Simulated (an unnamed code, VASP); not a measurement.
## Cross-check of LiF (Griceite) between VASP and the unnamed code

One calculation is typed for both programs; each brings its own data sets and cutoff. How far apart do they land? The cell comes out of the VASP series on this material, whose earlier steps may have relaxed, scaled or displaced it; both programs get it as it stands.

Calculated with the unnamed code; plane waves, with VASP 6.6.1 beside it; relaxation of cell and atoms at PBEsol.

## Step 1: Starting point

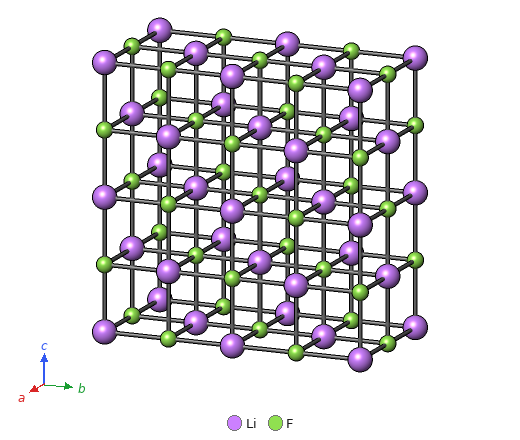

The cell as given, slightly off an axis (lithium purple, fluorine green). 1×2×2 cells are drawn. This picture shows the conventional cell, with its axes. Some periodic images of atoms are drawn too.

Coordinates:

```xyz
2
Lattice="0.0000 1.9977 1.9977 1.9977 0.0000 1.9977 1.9977 1.9977 0.0000" Properties=species:S:1:pos:R:3 pbc="T T T"
Li    0.0000    0.0000    0.0000
F     1.9977    1.9977    1.9977
```

## Step 2: VASP: relaxation of cell and atoms, PBEsol

The relaxed volume is the usual yardstick between codes: its relative difference is about their pressure difference at one cell divided by the bulk modulus.

Lines of VASP's logs that name or quote its potential files are left out.

Input file INCAR:

```
SYSTEM = LiF
PREC = Accurate
ENCUT = 650
EDIFF = 1E-07
NELM = 100
ISMEAR = 0
SIGMA = 0.05
LREAL = .FALSE.
ALGO = Normal
GGA = PS
NBANDS = 11
LORBIT = 11
LWAVE = .FALSE.
LCHARG = .FALSE.
KPAR = 16
IBRION = 2
NSW = 50
ISIF = 3
EDIFFG = -0.003
```

Input file POSCAR:

```
LiF
1.0
    0.0000000000      1.9976737068      1.9976737068
    1.9976737068      0.0000000000      1.9976737068
    1.9976737068      1.9976737068      0.0000000000
Li F
1 1
Direct
    0.0000000000      0.0000000000      0.0000000000
    0.5000000000      0.5000000000      0.5000000000
```

Input file KPOINTS:

```
Automatic mesh
0
Gamma
14 14 14
0 0 0
```

The projector-augmented-wave data sets are Li_sv and F (PBE family, release 64).

Command:

```console
mpirun -np 16 vasp_std
```

Numbers of over 12 decimals in the logs are rounded to 6 here.

What it wrote:

```text
[banner, memory and clock lines left out]
running   16 mpi-ranks, on    1 nodes
 distrk:  each k-point on    1 cores,   16 groups
 distr:  one band on    1 cores,    1 groups

 POSCAR found type information on POSCAR LiF
 POSCAR found :  2 types and       2 ions
|                                                                             |
|           W    W    AA    RRRRR   N    N  II  N    N   GGGG   !!!           |
|           W    W   A  A   R    R  NN   N  II  NN   N  G    G  !!!           |
|           W    W  A    A  R    R  N N  N  II  N N  N  G       !!!           |
|           W WW W  AAAAAA  RRRRR   N  N N  II  N  N N  G  GGG   !            |
|           WW  WW  A    A  R   R   N   NN  II  N   NN  G    G                |
|           W    W  A    A  R    R  N    N  II  N    N   GGGG   !!!           |
|                                                                             |
|     For optimal performance we recommend to set                             |
|       NCORE = 2 up to number-of-cores-per-socket                            |
|     NCORE specifies how many cores store one orbital (NPAR=cpu/NCORE).      |
|     This setting can greatly improve the performance of VASP for DFT.       |
|     The default, NCORE=1 might be grossly inefficient on modern             |
|     multi-core architectures or massively parallel machines. Do your        |
|     Unfortunately you need to use the default for GW and RPA                |
|     calculations (for HF NCORE is supported but not extensively tested      |
|     yet).                                                                   |
|                                                                             |

|                                                                             |
|               ----> ADVICE to this user running VASP <----                  |
|                                                                             |
|     You enforced a specific xc type in the INCAR file but a different       |
|     [... a line on the potential file left out ...]
|     I HOPE YOU KNOW WHAT YOU ARE DOING!                                     |
|                                                                             |

 LDA part: xc-table for (Slater+PW92), standard interpolation
 POSCAR, INCAR and KPOINTS ok, starting setup
 FFT: planning ... GRIDC
 FFT: planning ... GRID_SOFT
 FFT: planning ... GRID
 WAVECAR not read
 entering main loop
       N       E                     dE             d eps       ncg     rms          rms(c)
DAV:   1     0.386531576642E+02    0.38653E+02   -0.62042E+03  2344   0.109E+03
DAV:   2    -0.889834603459E+01   -0.47552E+02   -0.46508E+02  2640   0.217E+02
DAV:   3    -0.102641531856E+02   -0.13658E+01   -0.13614E+01  2972   0.329E+01
DAV:   4    -0.102799135593E+02   -0.15760E-01   -0.15758E-01  2780   0.371E+00
DAV:   5    -0.102800939067E+02   -0.18035E-03   -0.18034E-03  3065   0.285E-01    0.405E+00
DAV:   6    -0.985666971031E+01    0.42342E+00   -0.20330E+00  2618   0.951E+00    0.139E+00
DAV:   7    -0.985458637548E+01    0.20833E-02   -0.17227E-02  3171   0.127E+00    0.842E-01
DAV:   8    -0.985663809122E+01   -0.20517E-02   -0.12126E-02  3080   0.134E+00    0.107E-01
DAV:   9    -0.985665795182E+01   -0.19861E-04   -0.10803E-03  2728   0.319E-01    0.436E-02
DAV:  10    -0.985670651656E+01   -0.48565E-04   -0.10245E-04  2605   0.852E-02    0.104E-02
DAV:  11    -0.985670697319E+01   -0.45662E-06   -0.44945E-06  3154   0.230E-02    0.138E-03
DAV:  12    -0.985670704822E+01   -0.75030E-07   -0.53784E-07  2622   0.717E-03
   1 F= -.98567070E+01 E0= -.98567070E+01  d E =-.985671E+01
 curvature:   0.00 expect dE= 0.000E+00 dE for cont linesearch  0.000E+00
 trial: gam= 0.00000 g(F)=  0.132E-59 g(S)=  0.132E-05 ort = 0.000E+00 (trialstep = 0.100E+01)
 search vector abs. value=  0.132E-05
 reached required accuracy - stopping structural energy minimisation
```

OUTCAR, selected parts (step 2):

```text
ion  position               nearest neighbor table
   1  0.000  0.000  0.000-   2 2.00   2 2.00   2 2.00   2 2.00   2 2.00   2 2.00
   2  0.500  0.500  0.500-   1 2.00   1 2.00   1 2.00   1 2.00   1 2.00   1 2.00

  LATTYP: Found a face centered cubic cell.
 ALAT       =     3.9953474136

 Subroutine GETGRP returns: Found 48 space group operations
 (whereof 48 operations were pure point group operations)

The static configuration has the point symmetry O_h .

 Found    104 irreducible k-points:

   k-points           NKPTS =    104   k-points in BZ     NKDIM =    104   number of bands    NBANDS=     11

   dimension x,y,z NGX =    24 NGY =   24 NGZ =   24
   dimension x,y,z NGXF=    48 NGYF=   48 NGZF=   48

   ENCUT  =  650.0 eV  47.77 Ry    6.91 a.u.   5.87  5.87  5.87*2*pi/ulx,y,z

   NELECT =      10.0000    total number of electrons

 k-points in reciprocal lattice and weights: Automatic mesh
   0.00000000  0.00000000  0.00000000       0.000
   0.07142857  0.00000000  0.00000000       0.003
   0.14285714  0.00000000  0.00000000       0.003
   0.21428571  0.00000000  0.00000000       0.003
   0.28571429  0.00000000  0.00000000       0.003
   0.35714286  0.00000000  0.00000000       0.003
   0.42857143  0.00000000  0.00000000       0.003
   0.50000000  0.00000000  0.00000000       0.001
   0.07142857  0.07142857  0.00000000       0.002
[...]
-0.28571429  0.42857143  0.21428571       0.009
  -0.28571429  0.50000000  0.21428571       0.004

 average (electrostatic) potential at core
       1 -60.3552       2 -76.5534

 E-fermi :  -0.6372

 k-point     1 :       0.0000    0.0000    0.0000
  band No.  band energies     occupation
      1     -41.1133      2.00000
      2     -20.8961      2.00000
      3      -0.9650      2.00000
      4      -0.9650      2.00000
      5      -0.9650      2.00000
      6       8.1674      0.00000
      7      23.1790      0.00000
      8      23.1790      0.00000
      9      23.1791      0.00000
     10      23.3889      0.00000
    ...

 k-point     2 :       0.0714    0.0000    0.0000
  band No.  band energies     occupation
      1     -41.1097      2.00000
      2     -20.8750      2.00000
      3      -1.1232      2.00000
      4      -0.9775      2.00000
      5      -0.9775      2.00000
      6       8.3233      0.00000
      7      21.1982      0.00000
      8      22.2882      0.00000
      9      22.2883      0.00000
     10      24.1492      0.00000
    ...

 k-point     3 :       0.1429    0.0000    0.0000
  band No.  band energies     occupation
      1     -41.0998      2.00000
      2     -20.8149      2.00000
      3      -1.5439      2.00000
      4      -1.0122      2.00000
      5      -1.0122      2.00000
      6       8.7217      0.00000
      7      19.1615      0.00000
      8      21.1967      0.00000
      9      21.1967      0.00000
     10      24.9260      0.00000
    ...

  Total       -0.0042759     -0.0042759     -0.0042759      0.0000000     -0.0000000      0.0000000
  in kB       -0.4296708     -0.4296708     -0.4296708      0.0000000     -0.0000000      0.0000000
  external PRESSURE =      -0.4296708 kB  Pullay stress =       0.0000000 kB

  energy-cutoff  :      650.00
  volume of cell :       15.94
      direct lattice vectors                 reciprocal lattice vectors
     0.000000000  1.997673707  1.997673707    -0.250291125  0.250291125  0.250291125
     1.997673707  0.000000000  1.997673707     0.250291125 -0.250291125  0.250291125
     1.997673707  1.997673707  0.000000000     0.250291125  0.250291125 -0.250291125

 POSITION                                       TOTAL-FORCE (eV/Angst)
 -----------------------------------------------------------------------------------
      0.00000      0.00000      0.00000        -0.000000     -0.000000      0.000000
      1.99767      1.99767      1.99767         0.000000      0.000000     -0.000000
 -----------------------------------------------------------------------------------
    total drift:                               -0.000000     -0.000000      0.000000

  FREE ENERGIE OF THE ION-ELECTRON SYSTEM (eV)
  ---------------------------------------------------
  free  energy   TOTEN  =        -9.8567070482 eV

  energy  without entropy=       -9.8567070482  energy(sigma->0) =       -9.85670705

 reached required accuracy - stopping structural energy minimisation

 total charge
# of ion       s       p       d       tot
------------------------------------------
    1        2.019   0.056   0.000   2.075
    2        1.721   4.404   0.000   6.125
--------------------------------------------------
tot          3.740   4.459   0.000   8.200

[... 3 further parts left out ...]
```

CONTCAR:

```
LiF
   1.00000000000000
     0.0000000000000000    1.9976737067999999    1.9976737067999999
     1.9976737067999999    0.0000000000000000    1.9976737067999999
     1.9976737067999999    1.9976737067999999    0.0000000000000000
  Li              F
     1     1
Direct
     0.0000000000000000    0.0000000000000000    0.0000000000000000
     0.5000000000000000    0.5000000000000000    0.5000000000000000
```

## Step 3: unnamed code: relaxation of cell and atoms, PBEsol

The unnamed code runs on its default PAW (the set named soft_2) files.

The same cell, functional, mesh and smearing now go to the unnamed code, which takes its cutoff from its data sets.

Input file input.yaml:

```yaml
crystal:
  lattice:
    - [0.0, 1.9976737068, 1.9976737068]
    - [1.9976737068, 0.0, 1.9976737068]
    - [1.9976737068, 1.9976737068, 0.0]
  atoms:
    - { symbol: Li, position: [0.0, 0.0, 0.0] }
    - { symbol: F, position: [0.5, 0.5, 0.5] }
hamiltonian:
  xc: pbesol
  pseudopotentials: { kind: paw }
kpoints:
  mp_grid: { grid: [14, 14, 14] }
scf:
  occupations: { method: gaussian, width: 0.05 }
relax:
  f_tol: 0.01
  max_steps: 60
  cell: { stress_tol: 0.05 }
output:
  forces: true
  stress: true
```

Command:

```console
dft run input.yaml --threads 4 --pin off --max-ram 9216MiB --backend cpu --events-out ev --progress --plain --runs-dir out
```

What it wrote:

```text
Engine: dft, aarch64-unknown-linux-gnu
Pseudopotentials: kind: paw
Pseudopotential: Li, paw, valence charge 3, recommended cutoff 420 eV (normal), Li.paw
Pseudopotential: F, paw, valence charge 7, recommended cutoff 420 eV (normal), F.paw
Functional definition: PBEsol
  exchange = pbesol_x
  correlation = pbesol_c
Crystal: 2 atoms, lattice volume = 15.944 Å³
Basis set: ecut = 420 eV, 331 PW (Γ), exchange–correlation on 40×40×40 points (8 copies of the dense FFT grid, shifted against one another)
Bands: 9, of which v1, the nominal top of the filled ones, is band 5 counted from 1 (4 counted from 0)
Symmetry: 48 space group operations
Space group: Fm-3m (ITA 225), of the structure as read, at distance tolerance 2.5e-5 Å
k-points: 104 of 2744
Non-local potential: Li, projectors of the file, l = 0: 3, l = 1: 2, l = 2: 1
Non-local potential: F, projectors of the file, l = 0: 2, l = 1: 2, l = 2: 1
PAW form: soft (Blöchl's): semilocal exchange-correlation on the pseudo side does not see the compensation charge
PAW frozen core: F, regenerated for the run's functional, and the local potential with it (the file was generated under x = pbe(κ = 0.804, μ = 0.219515), c = pbe(β = 0.066725))
PAW one-centre angular grid: Li, 110 points (default); XC on 64 Gauss nodes
PAW one-centre angular grid: F, 110 points (default); XC on 64 Gauss nodes
Initial density: superposition of atomic densities (neutral atoms: chi_scale 0, normalization atom), corrected by the library's trained network
Initial wavefunctions: pseudopotential atomic-orbital guess
Functional: x = pbesol(κ = 0.804, μ = 0.123457), c = pbesol(β = 0.046)
SCF iter   1: F=—  HF=-1006.564289 eV  |F-HF|=—  |Δ(HF+E_count)|=         —  Δρ=1.44e-2  dr2=2.00e-2  ethr=1.77e-3  ⟨swp⟩=5.5  Hψ=5743  notcnv=0
preconditioner: auto → none  [insulator: Δε(μ)=8.985 eV  Ē_g=22.635 eV  σ=0.050 eV  W_gap=1.00  n_scr=0 (ndim 8)  ℏωp=26.3 eV  f_vac=0.000  D(μ)=0.00/eV (n_scr^D=0)  ε∞_Penn≈2.4]
SCF iter   2: F=—  HF=-1006.556942 eV  |F-HF|=—  |Δ(HF+E_count)|=   7.35e-3  Δρ=4.73e-3  dr2=1.60e-3  ethr=2.00e-4  ⟨swp⟩=2.9  Hψ=2572  notcnv=0
SCF iter   3: F=—  HF=-1006.556331 eV  |F-HF|=—  |Δ(HF+E_count)|=   6.11e-4  Δρ=7.95e-4  dr2=5.57e-5  ethr=1.60e-5  ⟨swp⟩=2.5  Hψ=1563  notcnv=0
SCF iter   4: F=—  HF=-1006.556312 eV  |F-HF|=—  |Δ(HF+E_count)|=   1.90e-5  Δρ=2.22e-4  dr2=2.81e-6  ethr=5.57e-7  ⟨swp⟩=2.1  Hψ=1441  notcnv=0
SCF iter   5: F=—  HF=-1006.556311 eV  |F-HF|=—  |Δ(HF+E_count)|=   5.12e-7  Δρ=3.95e-5  dr2=1.92e-7  ethr=2.81e-8  ⟨swp⟩=2.2  Hψ=1319  notcnv=0
SCF iter   6: F=-1006.556311 eV  HF=-1006.556311 eV  |F-HF|=2.26e-9  |Δ(HF+E_count)|=   3.18e-8  Δρ=5.53e-6  dr2=3.88e-9  ethr=1.00e-9  ⟨swp⟩=3.3  Hψ=2416  notcnv=0
SCF 1 converged in 6 iterations: F = -1006.556311 eV  dr2 = 3.88e-9
  greatest PAW one-centre occupation: 1.000 electrons in one spin orbital (limit 2), on the Li atom at site 0 (counted from 0), in its partial waves of l = 0
relax step   1: F+E_penalty+E_count = -1006.55631139 eV  Δ(F+E_penalty+E_count) = +0.000e0 eV  max|allowed force component| = 1.115e-29 eV/Å  Δτ_max = 0.0000 Å  P = +0.681 GPa  Ω = 15.944 Å³  (6 SCF iters, dr2 threshold 1.00e-7 eV, accepted)
[...]
relax step   2: F+E_penalty+E_count = -1006.55624417 eV  Δ(F+E_penalty+E_count) = +6.723e-5 eV  max|allowed force component| = 3.017e-29 eV/Å  Δτ_max = 0.0000 Å  P = +0.455 GPa  Ω = 15.987 Å³  energy of the carried Pulay correction = -2.190e-4 eV  (3 SCF iters, dr2 threshold 2.00e-7 eV, accepted)
[...]
relax step   3: F+E_penalty+E_count = -1006.55592459 eV  Δ(F+E_penalty+E_count) = +3.196e-4 eV  max|allowed force component| = 7.930e-30 eV/Å  Δτ_max = 0.0000 Å  P = -0.002 GPa  Ω = 16.074 Å³  energy of the carried Pulay correction = -6.600e-4 eV  (4 SCF iters, dr2 threshold 2.00e-7 eV, accepted)
[...]
relax step   4: F+E_penalty+E_count = -1006.55666749 eV  Δ(F+E_penalty+E_count) = -7.429e-4 eV  max|allowed force component| = 6.861e-30 eV/Å  Δτ_max = 0.0000 Å  P = +0.084 GPa  Ω = 16.074 Å³  stress off target by 8.39e-2 GPa  SCF on the basis re-selected at this cell (its energy is not comparable with the rows above)  (5 SCF iters)
[...]
relax step   5: F+E_penalty+E_count = -1006.55659121 eV  Δ(F+E_penalty+E_count) = +7.628e-5 eV  max|allowed force component| = 7.428e-30 eV/Å  Δτ_max = 0.0000 Å  P = +0.008 GPa  Ω = 16.090 Å³  energy of the carried Pulay correction = -8.081e-5 eV  (3 SCF iters, dr2 threshold 1.76e-8 eV, accepted)
[...]
relax step   6: F+E_penalty+E_count = -1006.55668501 eV  Δ(F+E_penalty+E_count) = -9.381e-5 eV  max|allowed force component| = 6.878e-30 eV/Å  Δτ_max = 0.0000 Å  P = +0.012 GPa  Ω = 16.090 Å³  stress off target by 1.21e-2 GPa  SCF on the basis re-selected at this cell (its energy is not comparable with the rows above)  (6 SCF iters)
basis re-selected at this cell: Δ(F+E_penalty+E_count) = -9.381e-5 eV, ΔP = +0.004 GPa vs the last step (what re-selecting the basis moved, of the pressure what is left beyond the Pulay correction that the steps carried, after the strain that the cell walked since its last selection, with what the two solves' SCF thresholds leave and, on support functions, any second-order correction that the steps lacked; it is no m [...]
SCF converged after 6 iterations
Free energy (F): -1006.556685 eV
Harris-Foulkes:  -1006.556685 eV  (|F-HF|=1.14e-13)
Internal energy: -1006.556685 eV  (E = F + TS)
E sigma→0 (E₀):  -1006.556685 eV
Fermi energy:    5.553980 eV
--- Per-component energies (eV) ---
  E_band       = -116.065248
  E_kinetic    = 229.980953
  E_local      = -634.765069  (includes V_loc(G=0)·N_el)
  E_nonlocal   = 40.837417
  E_hartree    = 221.155329
  E_xc         = -90.339154
  E_vxc        = -116.640687  (∫ρ·V_xc dr)
  E_paw        = -213.489773  (= ΣΔE_a)
  E_vpaw       = -77.790638  (= ΣTr[D̂ρ^β])
  E_aug_tail   = 0.002112  (compensation charges beyond the density's cutoff)
  E_ewald      = -559.980940
  E_core_change = 0.042443  (= ΣΔE_core)
  E_smearing   = -0.000000  (= −TS)
  E_closure    = -0.000000  (closes the sum)
  Σ components = -1006.556685   (vs F -1006.556685, Δ=0.00e0)
--- Forces (eV/Å), atoms counted from 1 ---
  atom   1  Li    -0.00000000    -0.00000000     0.00000000
  atom   2  F      0.00000000    -0.00000000     0.00000000
  max |Σ_I F_I| component: 1.36e-29 eV/Å
--- Stress (GPa, compression-positive) ---
        0.012105      -0.000000      -0.000000
       -0.000000       0.012105      -0.000000
       -0.000000      -0.000000       0.012105
  P = ⅓ Tr σ = 0.0121 GPa (0.121 kbar)
--- Relaxed structure (4 steps of the walk, 4 accepted, 2 SCFs on fresh bases) ---
  F+E_penalty+E_count = -1006.55668501 eV   max|allowed force component| = 6.878e-30 eV/Å   (the final SCF, on the basis selected at the relaxed cell)
  cell:  # Å, volume = 16.0901 Å³
    - [0, 2.003745, 2.003745]
    - [2.003745, 0, 2.003745]
    - [2.003745, 2.003745, 0]
  atoms:
    - { symbol: Li, position: [0, 0, 0] }
    - { symbol: F, position: [0.5, 0.5, 0.5] }
```

It took 2 s on 4 threads of Arm Neoverse V1, shared host; peak memory 0.28 GiB.

## Step 4: Comparison

Known differences besides the PAW data sets themselves: both relaxations stop at a tolerance, which leaves soft axes loose, and VASP keeps its plane-wave basis; the cutoff is 420 eV in the unnamed code and 650 eV in VASP; the unnamed code makes its cores anew for this functional, VASP keeps those of its PBE data sets; VASP leaves aspherical gradient terms in its spheres out (LASPH is not set), the unnamed code keeps them; the unnamed code adds a Pulay correction to the stress that steers its cell, VASP none. Total energies have different zeros and are not compared.

Compared:

| quantity | unnamed code | VASP | difference |
| --- | --- | --- | --- |
| volume (Å³) | 16.09 | 15.94 | +0.91 % |
| edge a after relaxation, in the typed setting (Å) | 2.834 | 2.825 | +0.30 % |

The walks stopped with 0.01 GPa left in the unnamed code and -0.04 GPa in VASP; each walk ends within a tolerance, so the volume difference is uncertain by about these residues over the bulk modulus, most in soft cells.

## Step 5: What came out

| Quantity | Value |
| --- | --- |
| difference in volume (relaxation of cell and atoms, PBEsol) | 0.91 % |

In words: The difference in volume is 0.91 % (relaxation of cell and atoms, PBEsol), within the 1.2 % picked in this series as the mark of a large difference, as far as the stopping tolerances let one tell. How closely two codes agree says nothing of how well the functional describes the real material.

[Lines on the potential files, build, host, timing and source positions are cut from VASP's logs without a mark.]

[Logs are printed without paths, hosts, clocks, repeated set-up lines and the standing remarks that a program may print on its own settings, such as how far it seeks lower states.]

[Hosts, paths, dates, database ids (printed as entryN), source tags and the programs' standing remarks are cut or masked in the printed files.]
